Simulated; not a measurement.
# Formation energy of O_i in ZrO₂

An O interstitial, placed in a void with 6 neighbours (O_i) in ZrO₂ (P2₁/c), in a supercell of 96 atoms. The energies are HSE06 results of an electronic-structure code. Formation energies are given with chemical potentials of the pure elements. For O this is the O-rich limit, where the defect costs the least; under Zr-rich conditions every energy is 5.40 eV higher. The solid line is the lowest formation energy, dotted lines continue each charge state, and the slope is the charge.

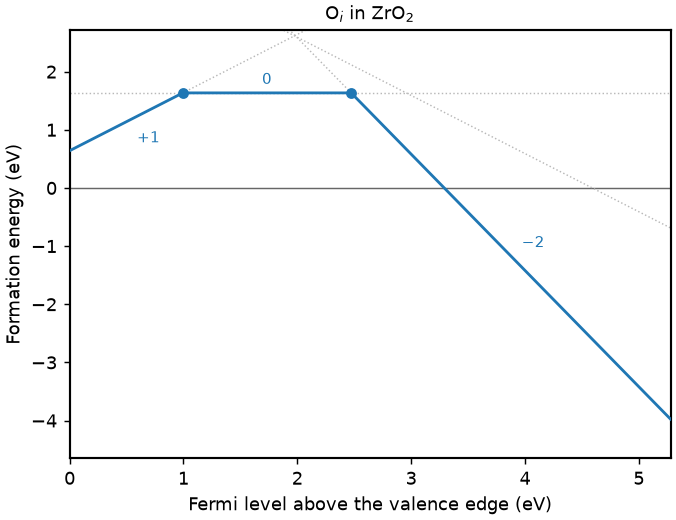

**Which charge state is the lowest with the Fermi level 1.1 eV above the valence edge, and what does the defect cost there?** 0, at 1.63 eV.

**Where is the level ε(+1/0)?** 0.99 eV above the valence edge, which is 4.28 eV below the conduction edge.

Where a line runs below zero the crystal would take up the defect until the Fermi level has moved. Charge states from +1 to −2 were run. Only this site was run; in some charge states another one may be lower. Charged states carry corrections for the periodic images and the potential's zero, of up to 0.18 eV. The gap is 5.28 eV in HSE06.

Unless a measurement is named, the values are calculated.

Measured cost of this study's runs, whether or not they are used above, on shared hosts:

| run | level | formula | atoms | charge | k-mesh | cutoff | hardware | runs | wall time |
| --- | --- | --- | --- | --- | --- | --- | --- | --- | --- |
| relaxation of atoms | HSE06 | Zr32O65 | 97 | -2 to 0 | 1×1×1 | 420 eV | 1 × NVIDIA GB200 with 32 threads of Arm Neoverse V2 | 2 | 20 to 21 s each |
| relaxation of atoms | HSE06, spin-polarised | Zr32O65 | 97 | -2 to +1 | 1×1×1 | 420 eV | 1 × NVIDIA GB200 with 32 threads of Arm Neoverse V2 | 4 | 25 to 52 s each |
| relaxation of atoms | HSE06 | ZrO2 | 12 | 0 | 2×2×2 | 420 eV | 1 × NVIDIA GB200 with 32 threads of Arm Neoverse V2 | 1 | 5.5 s |
| SCF, from a saved state | HSE06 | Zr32O65 | 97 | -2 to 0 | 1×1×1 | 420 eV | 1 × NVIDIA GB200 with 32 threads of Arm Neoverse V2 | 2 | 5.5 s each |
| SCF and fields at the nuclei, from a saved state | HSE06, spin-polarised | Zr32O65 | 97 | -2 to +1 | 1×1×1 | 420 eV | 1 × NVIDIA GB200 with 32 threads of Arm Neoverse V2 | 4 | 15 to 19 s each |
| SCF and bands | HSE06 | ZrO2 | 12 | 0 | 2×2×2 | 420 eV | 1 × NVIDIA GB200 with 32 threads of Arm Neoverse V2 | 1 | 86 s |
| place-levels (post-processing) | HSE06 | Zr32O65 | 97 | 0 | – | – | 32 threads of Arm Neoverse V2 | 1 | 0.36 s |

Each time is that of one step. Some steps read the files of earlier runs, which need not all be listed here.
